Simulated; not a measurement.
# Relaxation around Ga on the Al site in Al₃GaN₄

Ga on the Al site in Al₃GaN₄, a crystal with space group Pm: charge state +1, in a supercell of 96 atoms whose total spin moment was set to 1 μB. The atoms were relaxed with PBEsol.

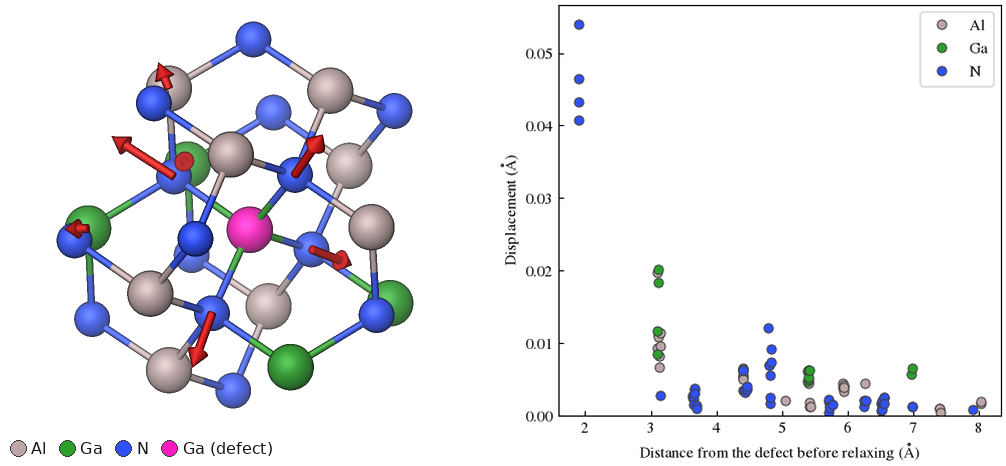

Left: the surroundings of the defect before relaxing, with arrows 28 times as long as the displacements. Right: how far each other atom moves.

The nearest neighbours of the Ga atom are four N. Their distance from it grows from 1.90 to 1.94 Å on average. The largest displacement of another atom is 0.05 Å; beyond 4.7 Å, half the shortest distance between a defect and its periodic image, no atom moves by more than 0.02 Å.

Cost of the run (relaxation of atoms, PBEsol, spin-polarised, Al35Ga13N48, 96 atoms, charge +1, k-mesh 1×1×1, cutoff 420 eV): 6 min of wall time on 4 threads of Arm Neoverse V1, shared host.
